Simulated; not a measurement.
# Ga2O3 (C2/m): the host for defect calculations, part 2 of 2

Aim: the runs on the perfect crystal Ga2O3 (C2/m) that a defect calculation needs first.

Plane-wave PAW DFT, PBEsol; relaxation of the host's cell and atoms; PAW set soft_1 (the session's first sound run).

So far. Step 3 (Dielectric tensors of the host): The principal values of the electronic dielectric tensor are 4.10, 4.20 and 4.21. The principal values of the static dielectric tensor are 10.87, 10.92 and 13.83.

## Step 4: Defect free supercell relaxed in its symmetry

This step: plane-wave PAW DFT, PBEsol; relaxation of the defect-free supercell in its symmetry; PAW set soft_1.

System of this step: Ga2O3 (C2/m). The cell holds 120 atoms: 48 Ga and 72 O. Its edges and angles: a = 12.278 Å, b = 9.142 Å, c = 11.621 Å, α = 90.0°, β = 103.7°, γ = 90.0°.

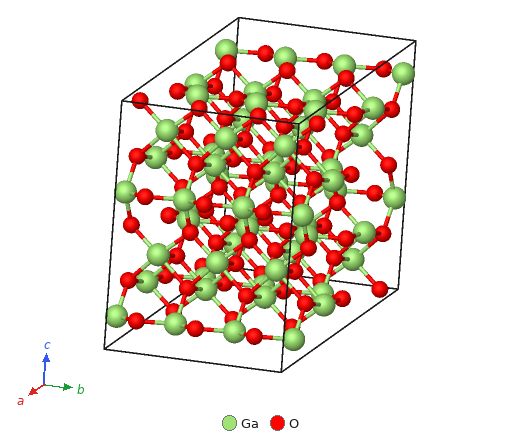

The cell of this step (gallium green, oxygen red). Some periodic images of atoms are drawn too.

pristine.symmetric/input.yaml

```yaml
crystal:
  lattice:
    - [12.2779581966, 0.0, 0.0078688676]
    - [0.0, 9.1418946025, 0.0]
    - [-2.7604537593, 0.0, 11.2879152185]
  atoms:
    - { symbol: Ga, position: [0.3412764858, 0.0, 0.3427201886] }
    - { symbol: Ga, position: [0.8412764858, 0.1666666667, 0.3427201886] }
    - { symbol: Ga, position: [0.1587235142, 0.1666666667, 0.1572798114] }
    - { symbol: Ga, position: [0.6587235142, 0.0, 0.1572798114] }
    - { symbol: Ga, position: [0.4094922641, 0.1666666667, 0.1023013088] }
    - { symbol: Ga, position: [0.9094922641, 0.0, 0.1023013088] }
    - { symbol: Ga, position: [0.0905077359, 0.0, 0.3976986912] }
    - { symbol: Ga, position: [0.5905077359, 0.1666666667, 0.3976986912] }
    - { symbol: O, position: [0.0037884346, 0.1666666667, 0.3720424594] }
    - { symbol: O, position: [0.5037884346, 0.0, 0.3720424594] }
    - { symbol: O, position: [0.4962115654, 0.0, 0.1279575406] }
    - { symbol: O, position: [0.9962115654, 0.1666666667, 0.1279575406] }
    - { symbol: O, position: [0.3267873152, 0.1666666667, 0.2186196626] }
    - { symbol: O, position: [0.8267873152, 0.0, 0.2186196626] }
    - { symbol: O, position: [0.1732126848, 0.0, 0.2813803374] }
    - { symbol: O, position: [0.6732126848, 0.1666666667, 0.2813803374] }
    - { symbol: O, position: [0.1652740744, 0.0, 0.0547632684] }
    - { symbol: O, position: [0.6652740744, 0.1666666667, 0.0547632684] }
    - { symbol: O, position: [0.3347259256, 0.1666666667, 0.4452367316] }
    - { symbol: O, position: [0.8347259256, 0.0, 0.4452367316] }
    - { symbol: Ga, position: [0.3412764858, 0.0, 0.8427201886] }
    - { symbol: Ga, position: [0.8412764858, 0.1666666667, 0.8427201886] }
    - { symbol: Ga, position: [0.1587235142, 0.1666666667, 0.6572798114] }
    - { symbol: Ga, position: [0.6587235142, 0.0, 0.6572798114] }
    - { symbol: Ga, position: [0.4094922641, 0.1666666667, 0.6023013088] }
    - { symbol: Ga, position: [0.9094922641, 0.0, 0.6023013088] }
    - { symbol: Ga, position: [0.0905077359, 0.0, 0.8976986912] }
    - { symbol: Ga, position: [0.5905077359, 0.1666666667, 0.8976986912] }
    - { symbol: O, position: [0.0037884346, 0.1666666667, 0.8720424594] }
    - { symbol: O, position: [0.5037884346, 0.0, 0.8720424594] }
[... 84 atom lines left out ...]
    - { symbol: O, position: [0.1732126848, 0.6666666667, 0.7813803374] }
    - { symbol: O, position: [0.6732126848, 0.8333333333, 0.7813803374] }
    - { symbol: O, position: [0.1652740744, 0.6666666667, 0.5547632684] }
    - { symbol: O, position: [0.6652740744, 0.8333333333, 0.5547632684] }
    - { symbol: O, position: [0.3347259256, 0.8333333333, 0.9452367316] }
    - { symbol: O, position: [0.8347259256, 0.6666666667, 0.9452367316] }
basis:
  ecutwfc: 420
  xc_grid: 2
hamiltonian:
  xc: pbesol
  pseudopotentials: { kind: paw, paw: { folder: soft_1 }, xc_functional: pbe }
kpoints:
  mp_grid: { grid: [1, 1, 1] }
scf:
  occupations: { method: fermi_dirac, width: 0.01 }
  max_iter: 100
  lower_state_search: "off"
output:
  forces: true
relax:
  f_tol: 0.015
  max_steps: 60
  escape_saddle: false
checkpoint:
  write: "../pristine.symmetric.run"
  compress: false
  write_wavefunctions: false
  write_every: 100000
```

The run is started by

```console
$ dft run input.yaml --threads 32 --pin off --max-ram 84787MiB --backend cuda --events-out ev --progress --plain --runs-dir out --max-vram 78GiB
```

Numbers of over 12 decimals in the logs are rounded to 6 here.

The log of the run:

```text
[...]
device memory: the entry about to start is reckoned to put 4.4 GiB on a device that reports 171.4 GiB free (of which the cap on the GPU budget leaves the run 78.0 GiB)
GPU FFT provider: cuFFT
GPU libraries: cuBLAS 13.8.1, cuFFT 12.4.0, cuSOLVER 12.3.2
GPU matrix products: emulated (plane waves: as basis.precision tells), large ones in fixed point in workspaces of 1.00 GiB
Crystal: 120 atoms, lattice volume = 1267.197 Å³
Basis set: ecut = 420 eV, 24771 PW (Γ), exchange–correlation on 180×128×160 points (8 copies of the dense FFT grid, shifted against one another)
Bands: 648, of which v1, the nominal top of the filled ones, is band 528 counted from 1 (527 counted from 0)
Symmetry: 48 space group operations
[...]
k-points: 1
[...]
GPU buffer pool allocated for 460800 grid points (all kernels)
GPU transforms: local potential and band sums: pruned to the plane-wave sphere, on 81×64×80
[...]
SCF iter   1: F=—  HF=-220127.630838 eV  |Δ(HF+E_count)|=         —  Δρ=1.17e-1  dr2=7.86e1  Hψ=2210
[...]
SCF iter   9: F=-220100.603182 eV  HF=-220100.603182 eV  |Δ(HF+E_count)|=   1.80e-5  Δρ=8.74e-6  dr2=9.60e-7  Hψ=1927
SCF 1 converged in 9 iterations: F = -220100.603182 eV  dr2 = 9.60e-7
[...]
relax step   1: F+E_penalty+E_count = -220100.60318197 eV  Δ(F+E_penalty+E_count) = +0.000e0 eV  max|allowed force component| = 2.842e-2 eV/Å  Δτ_max = 0.0000 Å  (9 SCF iters, dr2 threshold 5.63e-6 eV, accepted)
[...]
relax step   2: F+E_penalty+E_count = -220100.60499395 eV  Δ(F+E_penalty+E_count) = -1.812e-3 eV  max|allowed force component| = 2.049e-2 eV/Å  Δτ_max = 0.0024 Å  (6 SCF iters, accepted)
SCF iter   1: F=—  HF=-220100.603318 eV  |Δ(HF+E_count)|=         —  Δρ=4.75e-4  dr2=9.72e-4  Hψ=1288
[...]
SCF iter   6: F=-220100.606466 eV  HF=-220100.606466 eV  |Δ(HF+E_count)|=   1.09e-7  Δρ=1.69e-6  dr2=3.66e-8  Hψ=2201
SCF 3 converged in 6 iterations: F = -220100.606466 eV  dr2 = 3.66e-8
relax step   3: F+E_penalty+E_count = -220100.60646636 eV  Δ(F+E_penalty+E_count) = -1.472e-3 eV  max|allowed force component| = 7.751e-3 eV/Å  Δτ_max = 0.0036 Å  (6 SCF iters, accepted)
SCF converged after 6 iterations
Free energy (F): -220100.606466 eV
[...]
Internal energy: -220100.606466 eV  (E = F + TS)
E sigma→0 (E₀):  -220100.606466 eV
Fermi energy:    9.027178 eV
[...]
--- Forces (eV/Å), atoms counted from 1 ---
  atom   1  Ga    -0.00775126    -0.00000000     0.00589304
  atom   2  Ga    -0.00775126    -0.00000000     0.00589304
  atom   3  Ga     0.00775126     0.00000000    -0.00589304
  atom   4  Ga     0.00775126     0.00000000    -0.00589304
  atom   5  Ga     0.00428118     0.00000000    -0.00049835
  atom   6  Ga     0.00428118     0.00000000    -0.00049835
  [... 114 more lines of this table ...]
  max |Σ_I F_I| component: 2.52e-17 eV/Å
--- Relaxed structure (3 steps of the walk, 3 accepted, 0 SCFs on fresh bases) ---
  F+E_penalty+E_count = -220100.60646636 eV   max|allowed force component| = 7.751e-3 eV/Å
  atoms:
    - { symbol: Ga, position: [0.341335, 0, 0.342704] }
    - { symbol: Ga, position: [0.841335, 0.166667, 0.342704] }
    - { symbol: Ga, position: [0.158665, 0.166667, 0.157296] }
    - { symbol: Ga, position: [0.658665, 0, 0.157296] }
    - { symbol: Ga, position: [0.409589, 0.166667, 0.102330] }
    - { symbol: Ga, position: [0.909589, 0, 0.102330] }
  [... 114 more lines of this table ...]
```

Elapsed: 3.2 s, on 1 × NVIDIA GB200 with 32 threads of Arm Neoverse V2, shared host; peak memory 1.2 GiB; 8.3 s of CPU time.

The steps of the relaxation:

```
step  energy less that of the first step (eV)  largest force component (eV/Å)
   1                                   0.0000                          0.0284
   2                                  -0.0018                          0.0205
   3                                  -0.0033                          0.0078
```

The run keeps the 48 symmetry operations that it works with, so distortions that break them were not tested.

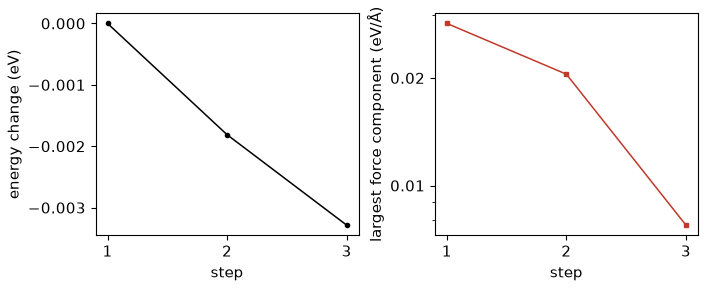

Energy and largest force along the relaxation.

From the first step to the last the energy fell by 0.003 eV, and the largest move was 0.006 Å (O19 and 23 other atoms alike).

## Step 5: Defect free supercell relaxed from displaced atoms

This step: plane-wave PAW DFT, PBEsol; relaxation of the defect-free supercell from random displacements, a test of the host's stability; PAW set soft_1.

pristine.rattled/input.yaml, as its differences from pristine.symmetric/input.yaml of step 4:

```diff
@@ -59,6 +59,6 @@
   f_tol: 0.015
-  max_steps: 60
-  escape_saddle: false
+  max_steps: 120
+  random_displacement: { amplitude: 0.06, seed: 3874 }
 checkpoint:
-  write: "../pristine.symmetric.run"
+  write: "../pristine.rattled.run"
   compress: false
```

The log of the run:

```text
[...]
Crystal: 120 atoms, lattice volume = 1267.197 Å³
Basis set: ecut = 420 eV, 24771 PW (Γ), exchange–correlation on 180×128×160 points (8 copies of the dense FFT grid, shifted against one another)
Bands: 648, of which v1, the nominal top of the filled ones, is band 528 counted from 1 (527 counted from 0)
Symmetry: 1 space group operations
k-points: 1
[...]
SCF iter   1: F=—  HF=-220124.178903 eV  |Δ(HF+E_count)|=         —  Δρ=1.17e-1  dr2=7.88e1  Hψ=2030
[...]
SCF iter   2: F=—  HF=-220105.022712 eV  |Δ(HF+E_count)|=    1.92e1  Δρ=5.36e-2  dr2=1.90e1  Hψ=1209
[...]
SCF iter   9: F=-220097.127845 eV  HF=-220097.127845 eV  |Δ(HF+E_count)|=   1.77e-5  Δρ=8.42e-6  dr2=1.04e-6  Hψ=1925
SCF 1 converged in 9 iterations: F = -220097.127845 eV  dr2 = 1.04e-6
[...]
relax step   1: F+E_penalty+E_count = -220097.12784540 eV  Δ(F+E_penalty+E_count) = +0.000e0 eV  max|allowed force component| = 2.090e0 eV/Å  Δτ_max = 0.0000 Å  (9 SCF iters, dr2 threshold 5.63e-6 eV, accepted)
[...]
relax step   2: F+E_penalty+E_count = -220099.55995699 eV  Δ(F+E_penalty+E_count) = -2.432e0 eV  max|allowed force component| = 1.251e0 eV/Å  Δτ_max = 0.0665 Å  (6 SCF iters, dr2 threshold 1.00e-4 eV, accepted)
relax step   3: F+E_penalty+E_count = -220100.60480928 eV  Δ(F+E_penalty+E_count) = -1.045e0 eV  max|allowed force component| = 3.086e-2 eV/Å  Δτ_max = 0.0641 Å  (6 SCF iters, dr2 threshold 9.78e-5 eV, accepted)
relax step   4: F+E_penalty+E_count = -220100.60482842 eV  Δ(F+E_penalty+E_count) = -1.914e-5 eV  max|allowed force component| = 3.033e-2 eV/Å  Δτ_max = 0.0000 Å  (5 SCF iters, accepted)
[...]
SCF iter   1: F=—  HF=-220100.602933 eV  |Δ(HF+E_count)|=         —  Δρ=1.07e-3  dr2=4.59e-3  Hψ=1296
[...]
SCF iter   2: F=—  HF=-220100.601762 eV  |Δ(HF+E_count)|=   1.17e-3  Δρ=5.26e-4  dr2=1.12e-3  Hψ=986
[...]
SCF iter   7: F=-220100.606742 eV  HF=-220100.606742 eV  |Δ(HF+E_count)|=   1.87e-8  Δρ=1.15e-6  dr2=1.86e-8  Hψ=1708
SCF 5 converged in 7 iterations: F = -220100.606742 eV  dr2 = 1.86e-8
relax step   5: F+E_penalty+E_count = -220100.60674243 eV  Δ(F+E_penalty+E_count) = -1.914e-3 eV  max|allowed force component| = 1.843e-3 eV/Å  Δτ_max = 0.0066 Å  (7 SCF iters, accepted)
SCF converged after 7 iterations
Free energy (F): -220100.606742 eV
[...]
Internal energy: -220100.606742 eV  (E = F + TS)
E sigma→0 (E₀):  -220100.606742 eV
Fermi energy:    9.027223 eV
[...]
--- Forces (eV/Å), atoms counted from 1 ---
  atom   1  Ga     0.00084060     0.00030589    -0.00009549
  atom   2  Ga    -0.00025339    -0.00065044     0.00095646
  atom   3  Ga    -0.00015748     0.00059359     0.00103699
  atom   4  Ga     0.00072194     0.00045733    -0.00010074
  atom   5  Ga     0.00107554    -0.00005708     0.00023784
  atom   6  Ga     0.00066574    -0.00017266    -0.00026964
  [... 114 more lines of this table ...]
  max |Σ_I F_I| component: 2.34e-5 eV/Å
--- Relaxed structure (5 steps of the walk, 5 accepted, 0 SCFs on fresh bases) ---
  F+E_penalty+E_count = -220100.60674243 eV   max|allowed force component| = 1.843e-3 eV/Å
  atoms:
    - { symbol: Ga, position: [0.341252, -0.000184, 0.342981] }
    - { symbol: Ga, position: [0.841261, 0.166510, 0.342973] }
    - { symbol: Ga, position: [0.158790, 0.166467, 0.157365] }
    - { symbol: Ga, position: [0.658790, -0.000190, 0.157380] }
    - { symbol: Ga, position: [0.409711, 0.166488, 0.102588] }
    - { symbol: Ga, position: [0.909717, -0.000202, 0.102589] }
  [... 114 more lines of this table ...]
```

Run time: 3.8 s. Hardware: 1 × NVIDIA GB200 with 32 threads; peak memory 1.2 GiB; 15 s of CPU time.

The steps of the relaxation:

```
step  energy less that of the first step (eV)  largest force component (eV/Å)
   1                                   0.0000                          2.0901
   2                                  -2.4321                          1.2508
   3                                  -3.4770                          0.0309
   4                                  -3.4770                          0.0303
   5                                  -3.4789                          0.0018
```

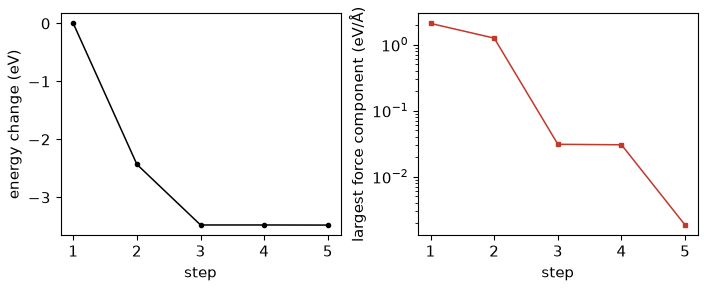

Energy and largest force along the relaxation.

The relaxation ends 29 meV an atom lower than the displaced start, with a largest force component of 0.0018 eV/Å.

## Step 6: Host on a dense mesh

This step: plane-wave PAW DFT, PBEsol; single point of the defect-free host, a test of the k-point sampling; PAW set soft_1.

System of this step: Ga2O3 (C2/m). It takes space group C2/m (No. 12, monoclinic). Conventional cell: a = 12.278 Å, b = 3.047 Å, c = 5.810 Å, α = 90.00°, β = 103.71°, γ = 90.00°. Nearest to Ga lie 6 O at 1.94 to 2.08 Å. Ga has 4 O at 1.84 to 1.87 Å nearest. Nearest to O lie 3 Ga at 1.84 to 1.94 Å. O has 4 Ga at 1.87 to 2.08 Å nearest. O has 3 Ga at 1.84 to 1.95 Å nearest. Farther neighbours and most contacts between anions are not listed.

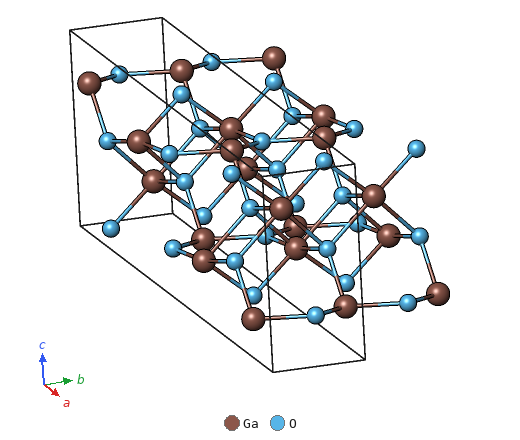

The cell of this step (gallium brown, oxygen blue). 1×2×1 conventional cells are drawn. Some periodic images of atoms are drawn too.

dense/input.yaml

```yaml
crystal:
  lattice:
    - [6.1389790983, -1.5236491004, 0.0039344338]
    - [6.1389790983, 1.5236491004, 0.0039344338]
    - [-1.3802268796, 0.0, 5.6439576092]
  atoms:
    - { symbol: Ga, position: [0.3412764858, 0.3412764858, 0.6854403771] }
    - { symbol: Ga, position: [0.6587235142, 0.6587235142, 0.3145596229] }
    - { symbol: Ga, position: [0.9094922641, 0.9094922641, 0.2046026177] }
    - { symbol: Ga, position: [0.0905077359, 0.0905077359, 0.7953973823] }
    - { symbol: O, position: [0.5037884346, 0.5037884346, 0.7440849188] }
    - { symbol: O, position: [0.4962115654, 0.4962115654, 0.2559150812] }
    - { symbol: O, position: [0.8267873152, 0.8267873152, 0.4372393251] }
    - { symbol: O, position: [0.1732126848, 0.1732126848, 0.5627606749] }
    - { symbol: O, position: [0.1652740744, 0.1652740744, 0.1095265368] }
    - { symbol: O, position: [0.8347259256, 0.8347259256, 0.8904734632] }
basis:
  ecutwfc: 420
  xc_grid: 2
hamiltonian:
  xc: pbesol
  pseudopotentials: { kind: paw, paw: { folder: soft_1 }, xc_functional: pbe }
kpoints:
  mp_grid: { grid: [9, 9, 5] }
scf:
  occupations: { method: fermi_dirac, width: 0.01 }
  max_iter: 100
  lower_state_search: "off"
checkpoint:
  write: "../dense.run"
  compress: false
  write_wavefunctions: false
  write_every: 100000
```

The log of the run:

```text
[...]
GPU FFT provider: cuFFT
GPU libraries: cuBLAS 13.8.1, cuFFT 12.4.0, cuSOLVER 12.3.2
[...]
Crystal: 10 atoms, lattice volume = 105.600 Å³
Basis set: ecut = 420 eV, 2045 PW (Γ), FFT grids on a1−a2, a2, a3, exchange–correlation on 48×90×80 points (8 copies of the dense FFT grid, shifted against one another)
Bands: 54, of which v1, the nominal top of the filled ones, is band 44 counted from 1 (43 counted from 0)
Symmetry: 4 space group operations
[...]
k-points: 115 of 405
[...]
GPU buffer pool allocated for 43200 grid points (all kernels)
[...]
SCF iter   1: F=—  HF=-18344.096142 eV  |Δ(HF+E_count)|=         —  Δρ=1.16e-1  dr2=6.45e0  Hψ=20814
[...]
SCF iter  10: F=-18341.867153 eV  HF=-18341.867153 eV  |Δ(HF+E_count)|=   1.37e-7  Δρ=5.32e-6  dr2=2.39e-8  Hψ=15445
SCF 1 converged in 10 iterations: F = -18341.867153 eV  dr2 = 2.39e-8
[...]
SCF converged after 10 iterations
Free energy (F): -18341.867153 eV
[...]
Internal energy: -18341.867153 eV  (E = F + TS)
E sigma→0 (E₀):  -18341.867153 eV
Fermi energy:    9.023346 eV
[...]
```

Elapsed: 1.4 s, on 1 × NVIDIA GB200 with 32 threads; peak memory 1 GiB; 4.3 s of CPU time.

## Step 7: Defect free supercell at the zone centre

System of this step: Ga2O3 (C2/m). The cell holds 120 atoms: 48 Ga and 72 O. Its edges and angles: a = 12.278 Å, b = 9.142 Å, c = 11.621 Å, α = 90.0°, β = 103.7°, γ = 90.0°.

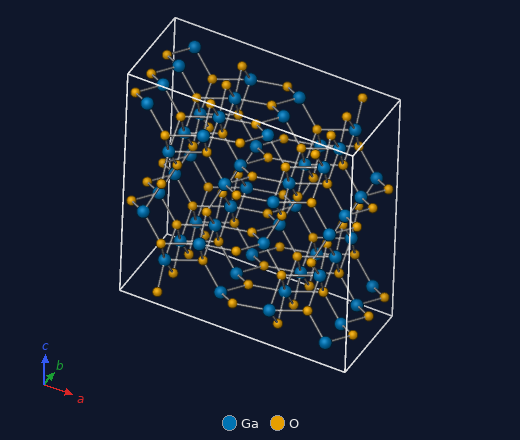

The cell of this step (gallium blue, oxygen orange). Some periodic images of atoms are drawn too.

pristine.sampling_gamma/input.yaml, as its differences from pristine.rattled/input.yaml of step 5:

```diff
@@ -55,10 +55,4 @@
   lower_state_search: "off"
-output:
-  forces: true
-relax:
-  f_tol: 0.015
-  max_steps: 120
-  random_displacement: { amplitude: 0.06, seed: 3874 }
 checkpoint:
-  write: "../pristine.rattled.run"
+  write: "../pristine.sampling_gamma.run"
   compress: false
```

The log of the run:

```text
[...]
GPU FFT provider: cuFFT
GPU libraries: cuBLAS 13.8.1, cuFFT 12.4.0, cuSOLVER 12.3.2
[...]
Crystal: 120 atoms, lattice volume = 1267.197 Å³
Basis set: ecut = 420 eV, 24771 PW (Γ), exchange–correlation on 180×128×160 points (8 copies of the dense FFT grid, shifted against one another)
Bands: 648, of which v1, the nominal top of the filled ones, is band 528 counted from 1 (527 counted from 0)
Symmetry: 48 space group operations
[...]
k-points: 1
[...]
GPU buffer pool allocated for 460800 grid points (all kernels)
[...]
SCF iter   1: F=—  HF=-220127.630838 eV  |Δ(HF+E_count)|=         —  Δρ=1.17e-1  dr2=7.86e1  Hψ=2210
[...]
SCF iter  10: F=-220100.603182 eV  HF=-220100.603182 eV  |Δ(HF+E_count)|=   5.29e-7  Δρ=2.03e-6  dr2=4.69e-8  Hψ=1599
SCF 1 converged in 10 iterations: F = -220100.603182 eV  dr2 = 4.69e-8
[...]
SCF converged after 10 iterations
Free energy (F): -220100.603182 eV
[...]
Internal energy: -220100.603182 eV  (E = F + TS)
E sigma→0 (E₀):  -220100.603182 eV
Fermi energy:    9.025698 eV
[...]
```

Wall time 1.3 s (1 × NVIDIA GB200 with 32 threads); peak memory 1.1 GiB; 3.3 s of CPU time.

## Step 8: Defect free supercell at the quarter point

The supercell is run at one point off the zone centre, to see how far that sampling misses the dense mesh.

pristine.sampling_quarter/input.yaml, as its differences from pristine.sampling_gamma/input.yaml of step 7:

```diff
@@ -50,3 +50,3 @@
 kpoints:
-  mp_grid: { grid: [1, 1, 1] }
+  mp_grid: { grid: [1, 1, 1], shift: [0.25, 0.25, 0.25] }
 scf:
@@ -56,3 +56,3 @@
 checkpoint:
-  write: "../pristine.sampling_gamma.run"
+  write: "../pristine.sampling_quarter.run"
   compress: false
```

The log of the run:

```text
[...]
GPU FFT provider: cuFFT
GPU libraries: cuBLAS 13.8.1, cuFFT 12.4.0, cuSOLVER 12.3.2
[...]
Crystal: 120 atoms, lattice volume = 1267.197 Å³
Basis set: ecut = 420 eV, 24771 PW (Γ), exchange–correlation on 180×128×160 points (8 copies of the dense FFT grid, shifted against one another)
Bands: 648, of which v1, the nominal top of the filled ones, is band 528 counted from 1 (527 counted from 0)
Symmetry: 24 space group operations
k-points: 1
[...]
GPU buffer pool allocated for 460800 grid points (all kernels)
[...]
SCF iter   1: F=—  HF=-220129.174819 eV  |Δ(HF+E_count)|=         —  Δρ=1.16e-1  dr2=7.74e1  Hψ=2168
[...]
SCF iter  10: F=-220102.434234 eV  HF=-220102.434234 eV  |Δ(HF+E_count)|=   4.55e-7  Δρ=1.60e-6  dr2=3.37e-8  Hψ=1600
SCF 1 converged in 10 iterations: F = -220102.434234 eV  dr2 = 3.37e-8
[...]
SCF converged after 10 iterations
Free energy (F): -220102.434234 eV
[...]
Internal energy: -220102.434234 eV  (E = F + TS)
E sigma→0 (E₀):  -220102.434234 eV
Fermi energy:    9.450311 eV
[...]
```

The job ended after 1.4 s (1 × NVIDIA GB200 with 32 threads; peak memory 1.4 GiB).

## Step 9: Results

```json
{
 "primitive cell vectors, lengths": "6.325, 6.325, 5.810 Å",
 "electronic dielectric constant": "principal values (4.10, 4.20, 4.21)",
 "static dielectric constant": "principal values (10.87, 10.92, 13.83)",
 "gap on the k-mesh of the response run (PBEsol)": "2.23 eV",
 "supercell relaxed in its symmetry less the displaced and relaxed one": "0.000 eV",
 "energy an atom at the zone centre alone less that on the dense mesh": "0.015 eV",
 "energy an atom at one point at (¼, ¼, ¼) less that on the dense mesh": "0.000 eV"
}
```

In words: Step 5: The energy fell by 3.479 eV from the randomly displaced start; against the sites as typed, O78 ends farthest off, by 0.01 Å, once the mean shift is taken out. The displaced cell ends within 0.01 eV of the symmetric one relaxed in its symmetry, so no lower structure shows in this supercell. The k-mesh can miss the band edges, so this gap is an upper bound at this level. All at zero temperature.

[Logs are printed without paths, hosts, clocks, repeated set-up lines and the standing remarks that a program may print on its own settings, such as how far it seeks lower states.]

[Hosts, paths, dates, database ids (printed as entryN), source tags and the programs' standing remarks are cut or masked in the printed files.]

[Runs of the host that timed out are not shown.]

[For some hosts the program warned that the k-mesh of the response run may be too coarse for force constants and the static dielectric constant; such warnings are not always shown.]

[The program warned that the k-mesh of a response run behind this text may be too coarse: force constants, and the static dielectric constant and all else formed from them, are not shown converged.]
